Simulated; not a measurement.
**Al(100) (Fm-3m bulk, slab 6 Å thick) with one adsorbed K in a 2 × 2 cell: simulated STM**

Aim: relax Al(100) (Fm-3m bulk, slab 6 Å thick) with one adsorbed K in a 2 × 2 cell, then simulate its STM images at several biases, and see how charge moves on adsorption.

Method: DFT PBE, scalar-relativistic, plane waves, PAW.

**1. The starting structure**

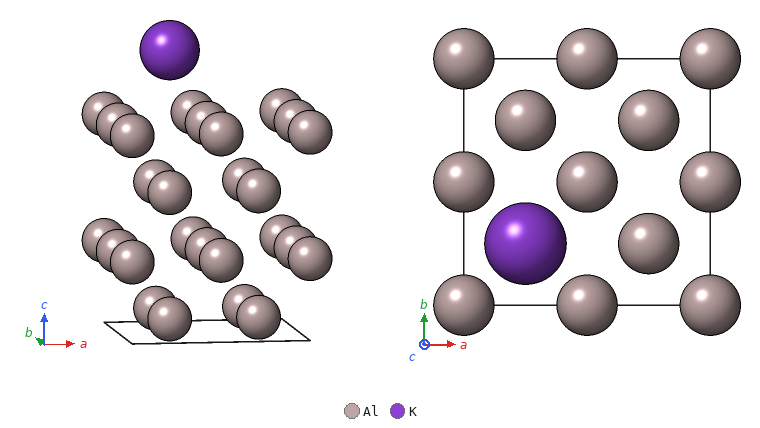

Start, viewed from the side (left, normal up) and from above (right); aluminium light grey, potassium purple; 1×1 surface cells, with atoms on the cell's edges repeated; the outline under the slab is one cell, and the vacuum is left out.

Structure file:

```cif
data_structure
_symmetry_space_group_name_H-M 'P 1'
_symmetry_Int_Tables_number 1
_cell_length_a 5.7247
_cell_length_b 5.7247
_cell_length_c 26.6119
_cell_angle_alpha 90.000
_cell_angle_beta 90.000
_cell_angle_gamma 90.000
_cell_volume 872.13
loop_
_atom_site_label
_atom_site_type_symbol
_atom_site_fract_x
_atom_site_fract_y
_atom_site_fract_z
_atom_site_occupancy
Al1 Al 0.25000 0.25000 0.33819 1
Al2 Al 0.25000 0.75000 0.33819 1
Al3 Al 0.75000 0.25000 0.33819 1
Al4 Al 0.75000 0.75000 0.33819 1
Al5 Al 0.00000 0.00000 0.41425 1
Al6 Al 0.00000 0.50000 0.41425 1
Al7 Al 0.50000 0.00000 0.41425 1
Al8 Al 0.50000 0.50000 0.41425 1
Al9 Al 0.25000 0.25000 0.49030 1
Al10 Al 0.25000 0.75000 0.49030 1
Al11 Al 0.75000 0.25000 0.49030 1
Al12 Al 0.75000 0.75000 0.49030 1
Al13 Al 0.00000 0.00000 0.56636 1
Al14 Al 0.00000 0.50000 0.56636 1
Al15 Al 0.50000 0.00000 0.56636 1
Al16 Al 0.50000 0.50000 0.56636 1
K1 K 0.25000 0.25000 0.66181 1
```

Slab cut from the bulk at the bulk's listed lattice constants, lower half held.

**2. Relaxing the atoms**

The input, input.yaml:

```yaml
crystal:
  lattice:
    - [5.72467994, 0.0, 0.0]
    - [0.0, 5.72467994, 0.0]
    - [0.0, 0.0, 26.6119398463]
  atoms:
    - { symbol: Al, position: [0.25, 0.25, 0.3381940607] }
    - { symbol: Al, position: [0.25, 0.75, 0.3381940607] }
    - { symbol: Al, position: [0.75, 0.25, 0.3381940607] }
    - { symbol: Al, position: [0.75, 0.75, 0.3381940607] }
    - { symbol: Al, position: [0.0, 0.0, 0.4142493968] }
    - { symbol: Al, position: [0.0, 0.5, 0.4142493968] }
    - { symbol: Al, position: [0.5, 0.0, 0.4142493968] }
    - { symbol: Al, position: [0.5, 0.5, 0.4142493968] }
    - { symbol: Al, position: [0.25, 0.25, 0.4903047238] }
    - { symbol: Al, position: [0.25, 0.75, 0.4903047238] }
    - { symbol: Al, position: [0.75, 0.25, 0.4903047238] }
    - { symbol: Al, position: [0.75, 0.75, 0.4903047238] }
    - { symbol: Al, position: [0.0, 0.0, 0.5663600599] }
    - { symbol: Al, position: [0.0, 0.5, 0.5663600599] }
    - { symbol: Al, position: [0.5, 0.0, 0.5663600599] }
    - { symbol: Al, position: [0.5, 0.5, 0.5663600599] }
    - { symbol: K, position: [0.25, 0.25, 0.6618059393], spin: 1.0 }
basis:
  ecutwfc: 420
  fft_grid_basis: typed
kpoints:
  mp_grid: { grid: [5, 5, 1] }
hamiltonian:
  xc: pbe
scf:
  occupations: { method: gaussian, width: 0.1 }
output:
  forces: true
  eigenvalues: true
  populations: true
efield:
  axis: 3
  dipole_correction: true
  ramp_width: 0.04
magnetization:
  spin_polarized: true
relax:
  adjacent_minimum: "off"
  f_tol: 0.04
  max_steps: 40
  constraints: [{ sites: [0, 1, 2, 3, 4, 5, 6, 7] }]
```

The run is started by

```sh
$ dft run input.yaml --threads 4 --pin off --max-ram 5898MiB --backend cpu --events-out ev --progress --plain --runs-dir out
```

Log:

```text
Warning: RAYON_NUM_THREADS=4 ignored (pool sized by the plan → 4); use --threads N
Engine: dft, x86_64-unknown-linux-gnu
Pseudopotentials: kind: paw
Pseudopotential: Al, paw, valence charge 3, recommended cutoff 420 eV (normal), Al.paw
Pseudopotential: K, paw, valence charge 9, recommended cutoff 420 eV (normal), K.paw
Functional definition: PBE
  parameter kappa = 0.804
  parameter beta = 0.06672455060314922
  exchange = pbe_x(kappa = kappa, mu = beta*pi^2/3)
  correlation = pbe_c(beta = beta)
Crystal: 17 atoms, lattice volume = 872.125 Å³
Basis set: ecut = 420 eV, 17093 PW (Γ), exchange–correlation on 80×80×360 points (8 copies of the dense FFT grid, shifted against one another)
Bands: 46, of which v1, the nominal top of the filled ones, is band 29 counted from 1 (28 counted from 0)
Symmetry: 8 space group operations
k-points: 6 of 25
Non-local potential: Al, projectors of the file, l = 0: 2, l = 1: 2, l = 2: 1
Non-local potential: K, projectors of the file, l = 0: 3, l = 1: 2, l = 2: 2
PAW form: soft (Blöchl's): semilocal exchange-correlation on the pseudo side does not see the compensation charge
PAW one-centre angular grid: Al, 110 points (default); XC on 64 Gauss nodes
PAW one-centre angular grid: K, 110 points (default); XC on 64 Gauss nodes
Initial density: superposition of atomic densities (neutral atoms: chi_scale 0, normalization atom)
Starting moments: Σ|m| = 1 μB on 1 of 17 sites
Initial wavefunctions: pseudopotential atomic-orbital guess
Functional: x = pbe(κ = 0.804, μ = 0.2195149727645171), c = pbe(β = 0.06672455060314922)
SCF iter   1: F=—  HF=-10137.636504 eV  |F-HF|=—  |Δ(HF+E_count)|=         —  Δρ=1.11e-2 (↑1.11e-2 ↓1.00e-2)  dr2=2.30e1  dr2_m=4.13e-1  M=0.038 μB ∫|m|=0.074 μB  β_m=0.30  ethr=3.10e-3  p=-0.000 e·Å  D=-1.98e-9 V/Å  ΔV_dip=0.00 eV  dr2_dipole=5.89e-1  V_vac-E_F(+/−)=6.50/6.50 eV  ⟨swp⟩=11.5  Hψ=3302  notcnv=0
efield: sawtooth ramp at fractional position 0.9800 (placed from the atoms, in the widest stretch of the axis that holds none; the zero of the levels goes with the place), width 0.0400; the density the first Hamiltonian is built on has a dipole p = -0.000 e·Å; the dipole correction subtracts the counter field D = -1.98e-9 V/Å, which shifts the + side's vacuum level by +0.00 eV against the − side's; the planar-averaged density in the ramp window peaks in size at 1.4e-8 e/Å³
preconditioner: auto → LDOS  [metal: Δε(μ)=0.030 eV  Ē_g=7.295 eV  σ=0.100 eV  W_gap=0.17  n_scr=86 (ndim 8)  ℏωp=9.3 eV  f_vac=0.500  D(μ)=11.37/eV (n_scr^D=48)]
spin=Collinear: LDOS preconditioning applied to the charge; magnetization (m = ρ↑ − ρ↓) channel mixes plain (no charge-response kernel on spin).
SCF iter   2: F=—  HF=-10135.807137 eV  |F-HF|=—  |Δ(HF+E_count)|=    1.83e0  Δρ=8.00e-3 (↑8.00e-3 ↓7.02e-3)  dr2=1.17e1  dr2_m=2.09e-1  M=0.026 μB ∫|m|=0.053 μB  β_m=0.30  ethr=3.10e-3  p=0.278 e·Å  D=5.78e-2 V/Å  ΔV_dip=-1.54 eV  dr2_dipole=2.32e-1  V_vac-E_F(+/−)=4.43/5.97 eV  ⟨swp⟩=2.8  Hψ=1108  notcnv=0  defer=80  κ⁻¹=1.0e0(r=1)
SCF iter   3: F=—  HF=-10134.651974 eV  |F-HF|=—  |Δ(HF+E_count)|=    1.16e0  Δρ=4.71e-3 (↑4.71e-3 ↓4.62e-3)  dr2=9.62e0  dr2_m=1.04e-1  M=0.098 μB ∫|m|=0.107 μB  β_m=0.30  ethr=3.10e-3  p=0.887 e·Å  D=1.84e-1 V/Å  ΔV_dip=-4.90 eV  dr2_dipole=8.05e0  V_vac-E_F(+/−)=-0.12/4.77 eV  ⟨swp⟩=12.8  Hψ=3017  notcnv=0  defer=109  κ⁻¹=1.1e-2(r=2)
SCF iter   4: F=—  HF=-10134.664544 eV  |F-HF|=—  |Δ(HF+E_count)|=   1.26e-2  Δρ=3.93e-3 (↑3.93e-3 ↓3.87e-3)  dr2=9.27e0  dr2_m=5.31e-2  M=0.073 μB ∫|m|=0.080 μB  β_m=0.30  ethr=3.10e-3  p=0.890 e·Å  D=1.85e-1 V/Å  ΔV_dip=-4.92 eV  dr2_dipole=7.83e0  V_vac-E_F(+/−)=-0.11/4.81 eV  ⟨swp⟩=5.4  Hψ=1035  notcnv=0  defer=83  κ⁻¹=1.4e-5(r=3)
SCF iter   5: F=—  HF=-10134.702784 eV  |F-HF|=—  |Δ(HF+E_count)|=   3.82e-2  Δρ=3.55e-3 (↑3.55e-3 ↓3.47e-3)  dr2=1.01e1  dr2_m=2.68e-2  M=0.064 μB ∫|m|=0.070 μB  β_m=0.30  ethr=3.10e-3  p=0.881 e·Å  D=1.83e-1 V/Å  ΔV_dip=-4.86 eV  dr2_dipole=8.47e0  V_vac-E_F(+/−)=-0.09/4.78 eV  ⟨swp⟩=1.1  Hψ=516  notcnv=0  defer=81  κ⁻¹=1.0e-5(r=4)
[... 36 lines left out ...]
Free energy (F): -10134.395875 eV
Harris-Foulkes:  -10134.395875 eV  (|F-HF|=3.00e-10)
Internal energy: -10134.345269 eV  (E = F + TS)
E sigma→0 (E₀):  -10134.370572 eV
Entropy (-TS):   -0.050606 eV (-2.977 meV/atom)
Fermi energy:    0.660109 eV
Dipole field:    D = 0.093935 V/Å  (p = 0.452738 e·Å, saw-weighted, corrected)
Work function:   Φ+ = 1.8211 eV   Φ− = 4.3212 eV
Levels:          The Fermi level and band energies are counted from a zero that moves with the ramp; work functions are not
--- Per-component energies (eV) ---
  E_band       = -313.871749
  E_kinetic    = 594.781257
  E_local      = -15086.497046  (includes V_loc(G=0)·N_el)
  E_nonlocal   = 180.419201
  E_hartree    = 7346.588537
  E_xc         = -757.787179
  E_vxc        = -610.620657  (∫ρ·V_xc dr)
  E_paw        = -8258.213202  (= ΣΔE_a)
  E_vpaw       = -86.676749  (= ΣTr[D̂ρ^β])
  E_aug_tail   = -0.000037  (compensation charges beyond the density's cutoff)
  E_efield     = 0.021264  (sawtooth field / dipole correction)
  E_vefield    = 1.543470  (∫n·V_field dr)
  E_ewald      = 5846.341936
  E_smearing   = -0.050606  (= −TS)
  E_closure    = -0.000000  (closes the sum)
  Σ components = -10134.395875   (vs F -10134.395875, Δ=0.00e0)
--- Forces (eV/Å), atoms counted from 1 ---
  atom   1  Al    -0.00000000     0.00000000    -0.19009378
  atom   2  Al    -0.00000000     0.00000000    -0.20491730
  atom   3  Al     0.00000000     0.00000000    -0.20491730
  atom   4  Al     0.00000000     0.00000000    -0.20926705
  atom   5  Al    -0.00605284    -0.00605284     0.20367709
  atom   6  Al    -0.00605284     0.00605284     0.20367709
  atom   7  Al     0.00605284    -0.00605284     0.20367709
  atom   8  Al     0.00605284     0.00605284     0.20367709
  atom   9  Al    -0.00000000     0.00000000    -0.00053551
  atom  10  Al     0.00000000     0.00000000    -0.00149849
  atom  11  Al     0.00000000     0.00000000    -0.00149849
  atom  12  Al     0.00000000     0.00000000    -0.00147899
  atom  13  Al    -0.00029492    -0.00029492    -0.00181261
  atom  14  Al    -0.00029492     0.00029492    -0.00181261
  atom  15  Al     0.00029492    -0.00029492    -0.00181261
  atom  16  Al     0.00029492     0.00029492    -0.00181261
  atom  17  K     -0.00000000     0.00000000     0.00667993
  max |Σ_I F_I| component: 6.91e-5 eV/Å
--- Band table (eV; the first three rows and the last of 12) ---
[... 4 lines left out ...]
--- Relaxed structure (5 steps of the walk, 5 accepted, 0 SCFs on fresh bases) ---
  F+E_penalty+E_count = -10134.39587521 eV   max|allowed force component| = 6.680e-3 eV/Å
  atoms:
    - { symbol: Al, position: [0.25, 0.25, 0.3381940606999999] }
    - { symbol: Al, position: [0.25, 0.7499999999999999, 0.3381940606999999] }
    - { symbol: Al, position: [0.7499999999999999, 0.25, 0.3381940606999999] }
    - { symbol: Al, position: [0.7499999999999999, 0.7499999999999999, 0.3381940606999999] }
    - { symbol: Al, position: [0.0, 0.0, 0.41424939679999995] }
    - { symbol: Al, position: [0.0, 0.5, 0.41424939679999995] }
    - { symbol: Al, position: [0.5, 0.0, 0.41424939679999995] }
    - { symbol: Al, position: [0.5, 0.5, 0.41424939679999995] }
    - { symbol: Al, position: [0.25, 0.25, 0.4933654054165382] }
    - { symbol: Al, position: [0.25, 0.7499999999999999, 0.49321187315041815] }
    - { symbol: Al, position: [0.7499999999999999, 0.25, 0.49321187315041815] }
    - { symbol: Al, position: [0.7499999999999999, 0.7499999999999999, 0.49310809808637146] }
    - { symbol: Al, position: [-0.0015697777673708856, -0.0015697777673708856, 0.5712331970836031] }
    - { symbol: Al, position: [-0.0015697777673708856, 0.5015697777673709, 0.5712331970836031] }
    - { symbol: Al, position: [0.5015697777673709, -0.0015697777673708856, 0.5712331970836031] }
    - { symbol: Al, position: [0.5015697777673709, 0.5015697777673709, 0.5712331970836031] }
    - { symbol: K, position: [0.25, 0.25, 0.6774183190365582] }
--- Löwdin populations: 17 sites ---
  site symbol       q [e]    m [muB]
     0     Al      2.9551     0.0004
     1     Al      2.9585     0.0006
     2     Al      2.9585     0.0006
     3     Al      2.9590     0.0009
     4     Al      2.9557     0.0003
     5     Al      2.9557     0.0003
     6     Al      2.9557     0.0003
     7     Al      2.9557     0.0003
     8     Al      2.9546     0.0001
     9     Al      2.9483     0.0002
    10     Al      2.9483     0.0002
    11     Al      2.9282     0.0002
    12     Al      3.1286     0.0008
    13     Al      3.1286     0.0008
    14     Al      3.1286     0.0008
    15     Al      3.1286     0.0008
    16      K      8.3257     0.0328
  spilling = 0.012751 (of n_electrons = 57.000000)
```

Wall time 47 s (4 threads of AMD EPYC 9R45 (Zen 5), shared host); peak memory 1.5 GiB.

The steps of the relaxation:

| step | E - E(step 1) (eV/cell) | largest force component (eV/Å) |
| --- | --- | --- |
| 1 | 0.0000 | 0.7174 |
| 2 | -0.1287 | 0.3852 |
| 3 | -0.1621 | 0.1068 |
| 4 | -0.1650 | 0.0534 |
| 5 | -0.1659 | 0.0067 |

Step 1 is the start.

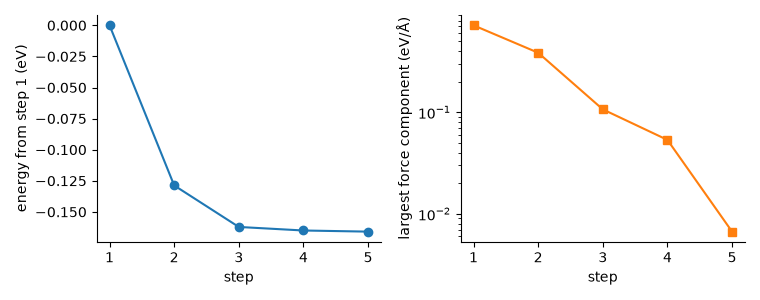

Energy and largest force along the relaxation.

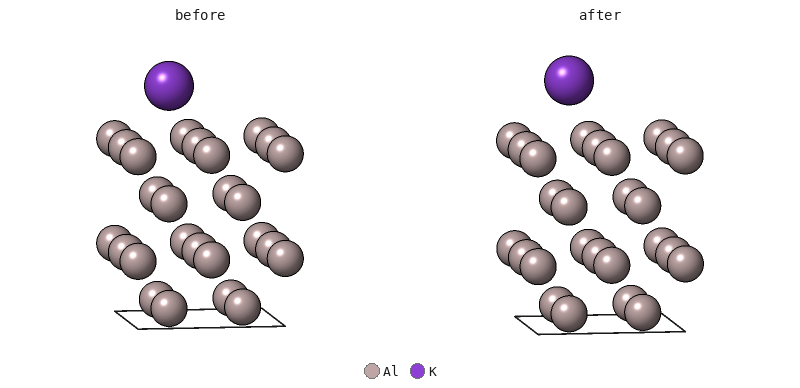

The structure before (left) and after (right) the relaxation, drawn at the same scale.

The cell repeats along c, and a dipole correction in the vacuum removes the field between the copies.

Atoms 1, 2, 3, 4, 5, 6, 7, 8 (counted from 1; the input counts from 0) are held at their places.

Read from this run: work function 1.82 eV (top face), 4.32 eV (bottom face); dipole along +c 0.453 e·Å per cell.

(Part 1 of 4 ends here.)
